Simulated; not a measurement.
# Sc with a Sc vacancy: unfolded bands

Aim: the bands of Sc with a Sc vacancy unfolded onto the small cell's zone, to see what the defect does to them.

Method: DFT, PBE, plane-wave PAW, default files, scalar-relativistic.

## (1) The host crystal

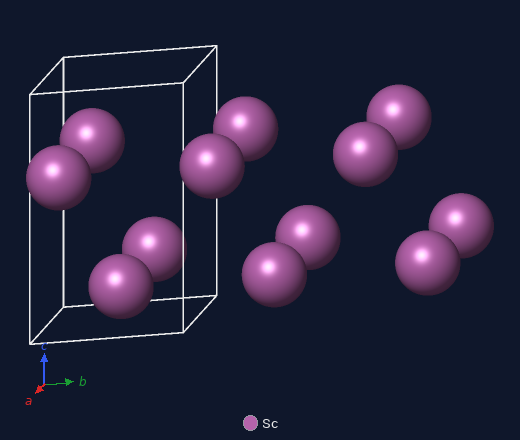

Start, viewed slightly off an axis; scandium purple. 2×3×1 cells are drawn.

## (2) The host crystal

The perfect host is the reference for the supercell.

Contents of input.yaml:

```yaml
crystal:
  lattice:
    - [3.309, 0.0, 0.0]
    - [-1.6545, 2.8656780611, 0.0]
    - [0.0, 0.0, 5.2733]
  atoms:
    - { symbol: Sc, position: [0.6666666667, 0.3333333333, 0.75] }
    - { symbol: Sc, position: [0.3333333333, 0.6666666667, 0.25] }
kpoints:
  mp_grid: { grid: [12, 12, 4] }
scf:
  occupations: { method: fermi_dirac, width: 0.05 }
  n_extra_bands: 4
hamiltonian:
  xc: pbe
  pseudopotentials: { kind: paw }
output:
  forces: true
  stress: true
```

Command:

```console
$ dft run input.yaml --threads 4 --pin off --max-ram 10240MiB --backend cpu --events-out ev --progress --plain --runs-dir out
```

Numbers of over 12 decimals in the logs are rounded to 6 here.

The log of the run:

```text
scf.n_extra_bands = 4 over 11 filled bands (N_el = 22.0): the run solves 15 bands
Engine: dft, x86_64-unknown-linux-gnu
Pseudopotentials: kind: paw
Pseudopotential: Sc, paw, valence charge 11, recommended cutoff 420 eV (normal), Sc.paw
Functional definition: PBE
  parameter kappa = 0.804
  parameter beta = 0.066725
  exchange = pbe_x(kappa = kappa, mu = beta*pi^2/3)
  correlation = pbe_c(beta = beta)
Crystal: 2 atoms, lattice volume = 50.004 Å³
Basis set: ecut = 420 eV, 989 PW (Γ), exchange–correlation on 48×48×72 points (8 copies of the dense FFT grid, shifted against one another)
Bands: 15, of which v1, the nominal top of the filled ones, is band 11 counted from 1 (10 counted from 0)
Symmetry: 24 space group operations
Space group: P63/mmc (ITA 194), of the structure as read, at distance tolerance 3.7e-5 Å
k-points: 57 of 576
Non-local potential: Sc, projectors of the file, l = 0: 3, l = 1: 2, l = 2: 3, l = 3: 1
PAW form: soft (Blöchl's): semilocal exchange-correlation on the pseudo side does not see the compensation charge
PAW one-centre angular grid: Sc, 590 points (default); XC on 64 Gauss nodes
Initial density: superposition of atomic densities (neutral atoms: chi_scale 0, normalization atom), corrected by the library's trained network
Initial wavefunctions: pseudopotential atomic-orbital guess
Functional: x = pbe(κ = 0.804, μ = 0.219515), c = pbe(β = 0.066725)
SCF iter   1: F=—  HF=-4271.636353 eV  |F-HF|=—  |Δ(HF+E_count)|=         —  Δρ=2.10e-3  dr2=1.80e-3  ethr=1.77e-3  ⟨swp⟩=3.4  Hψ=3588  notcnv=0
preconditioner: auto → none  [metal: Δε(μ)=0.037 eV  Ē_g=2.476 eV  σ=0.050 eV  W_gap=0.18  n_scr=8 (ndim 8)  ℏωp=12.9 eV  f_vac=0.000  D(μ)=3.45/eV (n_scr^D=34)  sad-step TF]
SCF iter   2: F=—  HF=-4271.635638 eV  |F-HF|=—  |Δ(HF+E_count)|=   7.15e-4  Δρ=1.24e-3  dr2=7.30e-4  ethr=8.18e-6  ⟨swp⟩=1.1  Hψ=1343  notcnv=0
SCF iter   3: F=—  HF=-4271.635666 eV  |F-HF|=—  |Δ(HF+E_count)|=   2.88e-5  Δρ=1.05e-4  dr2=4.66e-6  ethr=3.32e-6  ⟨swp⟩=2.0  Hψ=1022  notcnv=0
SCF iter   4: F=—  HF=-4271.635642 eV  |F-HF|=—  |Δ(HF+E_count)|=   2.41e-5  Δρ=2.08e-5  dr2=2.02e-7  ethr=2.12e-8  ⟨swp⟩=2.8  Hψ=1502  notcnv=0
iter 5 did not close the SCF: its close was put off for the readings that it lacked (scf_convergence_deferred on its scf_iter line)
SCF iter   5: F=-4271.635642 eV  HF=-4271.635642 eV  |F-HF|=1.05e-8  |Δ(HF+E_count)|=   1.13e-8  Δρ=6.35e-6  dr2=1.63e-8  ethr=9.19e-10  ⟨swp⟩=2.0  Hψ=1432  notcnv=0
SCF iter   6: F=-4271.635642 eV  HF=-4271.635642 eV  |F-HF|=1.32e-10  |Δ(HF+E_count)|=   3.37e-9  Δρ=6.94e-7  dr2=1.21e-10  ethr=7.41e-11  ⟨swp⟩=1.0  Hψ=2628  notcnv=0
SCF 1 converged in 6 iterations: F = -4271.635642 eV  dr2 = 1.21e-10
  greatest PAW one-centre occupation: 0.998 electrons in one spin orbital (limit 2), on the Sc atom at site 1 (counted from 0), in its partial waves of l = 0
SCF converged after 6 iterations
Free energy (F): -4271.635642 eV
Harris-Foulkes:  -4271.635642 eV  (|F-HF|=1.32e-10)
Internal energy: -4271.605650 eV  (E = F + TS)
E sigma→0 (E₀):  -4271.620646 eV
Entropy (-TS):   -0.029993 eV (-14.996 meV/atom)
Fermi energy:    9.098216 eV
--- Per-component energies (eV) ---
  E_band       = -341.580936
  E_kinetic    = 520.058911
  E_local      = -1698.092400  (includes V_loc(G=0)·N_el)
  E_nonlocal   = 166.289676
  E_hartree    = 579.665412
  E_xc         = -207.881492
  E_vxc        = -257.245517  (∫ρ·V_xc dr)
  E_paw        = -1910.858080  (= ΣΔE_a)
  E_vpaw       = -231.922429  (= ΣTr[D̂ρ^β])
  E_aug_tail   = 0.000021  (compensation charges beyond the density's cutoff)
  E_ewald      = -1720.787699
  E_smearing   = -0.029993  (= −TS)
  E_closure    = 0.000000  (closes the sum)
  Σ components = -4271.635642   (vs F -4271.635642, Δ=0.00e0)
--- Forces (eV/Å), atoms counted from 1 ---
  atom   1  Sc     0.00000000     0.00000000     0.00000000
  atom   2  Sc     0.00000000    -0.00000000     0.00000000
  max |Σ_I F_I| component: 0.00e0 eV/Å
--- Stress (GPa, compression-positive) ---
       -0.120781       0.000000       0.000000
        0.000000      -0.120781       0.000000
        0.000000       0.000000      -2.165498
  P = ⅓ Tr σ = -0.8024 GPa (-8.024 kbar)
```

It took 0.58 s on 4 threads of Intel Xeon at 2.60GHz (Ice Lake), shared host; peak memory 0.42 GiB; 1.7 s of CPU time.

The column dr2 measures how far the density is from self-consistency, as an energy; F and HF (Harris–Foulkes) agree once it is small.

This step gave:

```yaml
free_energy: -4271.6356 eV
energy_at_zero_smearing: -4271.6206 eV
smearing_term_ts: 0.02999 eV
fermi_energy: 9.098 eV
symmetry_operations: 24
pressure: -0.8024 GPa
```

The run ends at a pressure of -0.80 GPa.

## (3) Relaxing the atoms

System of this step: Sc. The cell holds 15 atoms: 15 Sc. Cell: a = 7.788 Å, b = 7.788 Å, c = 8.462 Å, α = 115.0°, β = 65.0°, γ = 85.2°. It derives from Sc. How the cell was made: vacancy; removed: Sc. Nearest the centre at fractional (0.208, 0.458, 0.500): Sc8 at 3.26 Å, Sc3 at 3.26 Å, Sc1 at 3.26 Å, Sc4 at 3.26 Å, Sc7 at 3.26 Å, Sc2 at 3.26 Å, Sc11 at 3.31 Å, Sc12 at 3.31 Å.

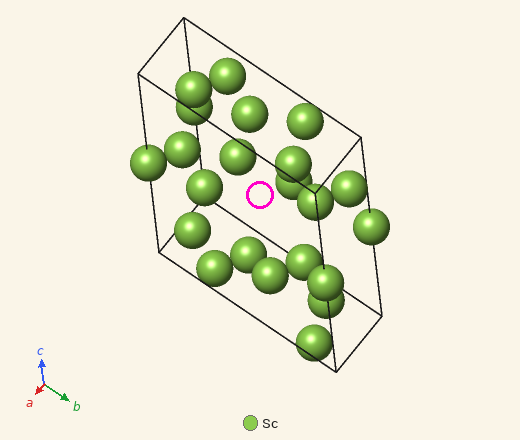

The cell of this step (scandium green). A ring marks the centre wherever it is empty. Some periodic images of atoms are drawn too.

Atoms near a foreign or missing neighbour move off the ideal sites, so they are relaxed first.

Contents of input.yaml:

```yaml
crystal:
  lattice:
    - [-4.9635, 2.8656780611, 5.2733]
    - [-4.9635, 2.8656780611, -5.2733]
    - [-3.309, -5.7313561222, 5.2733]
  atoms:
    - { symbol: Sc, position: [0.2916666666, 0.0416666666, 0.5] }
    - { symbol: Sc, position: [0.7916666666, 0.5416666667, 0.5] }
    - { symbol: Sc, position: [0.6666666667, 0.1666666667, 0.25] }
    - { symbol: Sc, position: [0.1666666666, 0.6666666667, 0.25] }
    - { symbol: Sc, position: [0.0416666666, 0.2916666667, 0.0] }
    - { symbol: Sc, position: [0.5416666666, 0.7916666667, 0.0] }
    - { symbol: Sc, position: [0.9166666666, 0.9166666667, 0.75] }
    - { symbol: Sc, position: [0.4166666666, 0.4166666666, 0.75] }
    - { symbol: Sc, position: [0.7083333334, 0.9583333334, 0.5] }
    - { symbol: Sc, position: [0.5833333333, 0.5833333334, 0.25] }
    - { symbol: Sc, position: [0.0833333334, 0.0833333334, 0.25] }
    - { symbol: Sc, position: [0.9583333334, 0.7083333333, 0.0] }
    - { symbol: Sc, position: [0.4583333334, 0.2083333333, 0.0] }
    - { symbol: Sc, position: [0.8333333333, 0.3333333334, 0.75] }
    - { symbol: Sc, position: [0.3333333334, 0.8333333333, 0.75] }
kpoints:
  mp_grid: { grid: [4, 4, 4] }
scf:
  occupations: { method: fermi_dirac, width: 0.05 }
  n_extra_bands: 17
hamiltonian:
  xc: pbe
  pseudopotentials: { kind: paw }
output:
  forces: true
relax:
  f_tol: 0.04
  max_steps: 40
```

The log of the run:

```text
[...]
Crystal: 15 atoms, lattice volume = 400.034 Å³
Basis set: ecut = 420 eV, 7789 PW (Γ), exchange–correlation on 108×108×120 points (8 copies of the dense FFT grid, shifted against one another)
Bands: 100, of which v1, the nominal top of the filled ones, is band 83 counted from 1 (82 counted from 0)
Symmetry: 4 space group operations
[...]
k-points: 18 of 64 (time reversal used)
[...]
SCF iter   1: F=—  HF=-32035.265412 eV  |F-HF|=—  |Δ(HF+E_count)|=         —  Δρ=4.48e-3  dr2=3.30e-1  ethr=1.77e-3  ⟨swp⟩=10.7  Hψ=9028  notcnv=0
[...]
SCF iter   6: F=-32035.239040 eV  HF=-32035.239046 eV  |F-HF|=5.35e-6  |Δ(HF+E_count)|=   8.75e-6  Δρ=3.86e-5  dr2=1.65e-5  ethr=2.42e-8  ⟨swp⟩=4.1  Hψ=4777  notcnv=0
SCF 1 converged in 6 iterations: F = -32035.239040 eV  dr2 = 1.65e-5
[...]
relax step   1: F+E_penalty+E_count = -32035.23904045 eV  Δ(F+E_penalty+E_count) = +0.000e0 eV  max|allowed force component| = 3.143e-1 eV/Å  Δτ_max = 0.0000 Å  (6 SCF iters, dr2 threshold 4.00e-5 eV, accepted)
[...]
iter 1 solved again at ethr=5.52e-4 eV; its pass at ethr=3.10e-3 eV (dr2=9.11e-1 eV) is discarded
[...]
SCF iter   7: F=-32035.314573 eV  HF=-32035.314574 eV  |F-HF|=1.76e-6  |Δ(HF+E_count)|=   3.83e-6  Δρ=2.39e-5  dr2=5.06e-6  ethr=3.74e-9  ⟨swp⟩=4.2  Hψ=5308  notcnv=0
SCF 2 converged in 7 iterations: F = -32035.314573 eV  dr2 = 5.06e-6
relax step   2: F+E_penalty+E_count = -32035.31457254 eV  Δ(F+E_penalty+E_count) = -7.553e-2 eV  max|allowed force component| = 1.342e-1 eV/Å  Δτ_max = 0.0872 Å  (7 SCF iters, dr2 threshold 6.17e-6 eV, accepted)
SCF iter   1: F=—  HF=-32035.330399 eV  |F-HF|=—  |Δ(HF+E_count)|=         —  Δρ=1.80e-3  dr2=7.36e-2  ethr=3.07e-4  ⟨swp⟩=3.3  Hψ=3060  notcnv=0
[...]
SCF iter   8: F=-32035.323588 eV  HF=-32035.323588 eV  |F-HF|=2.03e-8  |Δ(HF+E_count)|=  3.64e-10  Δρ=2.05e-6  dr2=3.47e-8  ethr=6.06e-11  ⟨swp⟩=4.1  Hψ=4877  notcnv=0
SCF 3 converged in 8 iterations: F = -32035.323588 eV  dr2 = 3.47e-8
relax step   3: F+E_penalty+E_count = -32035.32358755 eV  Δ(F+E_penalty+E_count) = -9.015e-3 eV  max|allowed force component| = 2.722e-2 eV/Å  Δτ_max = 0.0228 Å  (8 SCF iters, accepted)
SCF converged after 8 iterations
Free energy (F): -32035.323588 eV
[...]
Internal energy: -32035.079519 eV  (E = F + TS)
E sigma→0 (E₀):  -32035.201553 eV
Entropy (-TS):   -0.244069 eV (-16.271 meV/atom)
Fermi energy:    8.358882 eV
[...]
--- Forces (eV/Å), atoms counted from 1 ---
  atom   1  Sc    -0.00051265     0.00029598    -0.02722282
  atom   2  Sc    -0.00051265     0.00029598     0.02722282
  atom   3  Sc    -0.00548390     0.00303745     0.01050275
  atom   4  Sc    -0.00548390     0.00303745    -0.01050275
  atom   5  Sc     0.00070697    -0.00040817    -0.00000000
  atom   6  Sc     0.00070697    -0.00040817     0.00000000
  atom   7  Sc    -0.00537246     0.00323047    -0.01050275
  atom   8  Sc    -0.00537246     0.00323047     0.01050275
  atom   9  Sc    -0.00053329     0.00030790     0.00000000
  atom  10  Sc     0.00621100    -0.00056094     0.00000000
  atom  11  Sc     0.00174704    -0.00814100    -0.00000000
  atom  12  Sc     0.00676435     0.00896954     0.00000000
  atom  13  Sc    -0.00438568    -0.01034287     0.00000000
  atom  14  Sc     0.00792384     0.00255752     0.00000000
  atom  15  Sc     0.00359129    -0.00509842     0.00000000
  max |Σ_I F_I| component: 5.53e-6 eV/Å
--- Relaxed structure (3 steps of the walk, 3 accepted, 0 SCFs on fresh bases) ---
  F+E_penalty+E_count = -32035.32358755 eV   max|allowed force component| = 2.722e-2 eV/Å
  atoms:
    - { symbol: Sc, position: [0.295846, 0.044889, 0.5] }
    - { symbol: Sc, position: [0.794889, 0.545846, 0.500000] }
    - { symbol: Sc, position: [0.674979, 0.161345, 0.249218] }
    - { symbol: Sc, position: [0.162127, 0.674197, 0.249218] }
    - { symbol: Sc, position: [0.037922, 0.287922, 0.0] }
    - { symbol: Sc, position: [0.537922, 0.787922, 5.551115123125783e-17] }
    - { symbol: Sc, position: [0.911345, 0.924979, 0.750782] }
    - { symbol: Sc, position: [0.424197, 0.412127, 0.750782] }
    - { symbol: Sc, position: [0.709764, 0.959764, 0.500000] }
    - { symbol: Sc, position: [0.583309, 0.586811, 0.253502] }
    - { symbol: Sc, position: [0.085056, 0.075561, 0.240506] }
    - { symbol: Sc, position: [0.954837, 0.707102, 0.00226527] }
    - { symbol: Sc, position: [0.457102, 0.204837, -0.00226527] }
    - { symbol: Sc, position: [0.825561, 0.335056, 0.759494] }
    - { symbol: Sc, position: [0.336811, 0.833309, 0.746498] }
```

Wall time 26 s (4 threads); peak memory 1.4 GiB; 1.7 min of CPU time.

This run has no spin polarisation although its electron count is odd.

Relaxation path:

```csv
step,energy less that of the first step (eV),largest force component (eV/Å)
1,0.0000,0.3143
2,-0.0755,0.1342
3,-0.0845,0.0272
```

Forces are held to the 4 operations that the run works with; a distortion that breaks them can't arise in this run.

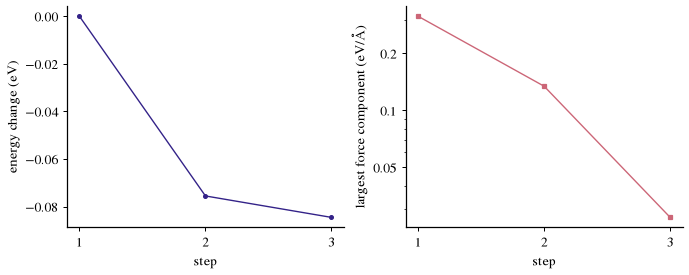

Energy and largest force along the relaxation.

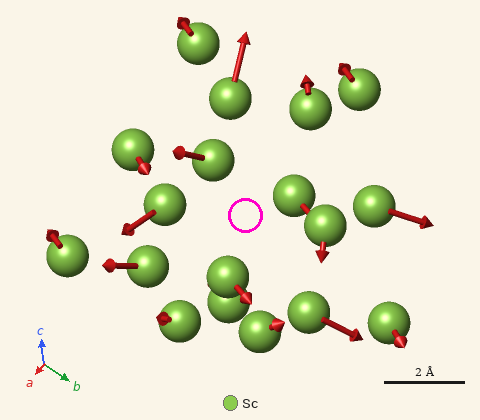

Displacements in the relaxation near the centre, exaggerated; the longest in the cell stands for 0.07 Å. A ring marks the centre wherever it is empty.

The atoms that moved most (Å):

```csv
atom,dx,dy,dz,length
Sc11,0.061,0.037,0.000,0.072
Sc14,-0.001,-0.072,0.000,0.072
Sc8,-0.017,0.004,0.068,0.070
Sc3,-0.012,0.013,0.068,0.070
Sc4,-0.012,0.013,-0.068,0.070
Sc7,-0.017,0.004,-0.068,0.070
Sc5,0.037,-0.021,0.000,0.043
Sc6,0.037,-0.021,0.000,0.043
```

Numbers from this step:

- free energy: -32035.3236 eV
- energy at zero smearing: -32035.2016 eV
- smearing term TS: 0.2441 eV
- Fermi energy: 8.359 eV
- symmetry operations: 4

The relaxation ends 5.6 meV an atom lower, with a largest force component of 0.027 eV/Å.

[end of part 1 of 2]

[Logs are printed without paths, hosts, clocks, repeated set-up lines and the standing remarks that a program may print on its own settings, such as how far it seeks lower states.]

[Hosts, paths, dates, database ids (printed as entryN), source tags and the programs' standing remarks are cut or masked in the printed files.]

[Maps of the electrostatic potential energy from the program leave out the sawtooth potential of an applied field or a dipole correction, so their vacuum need not be flat; work functions include it.]
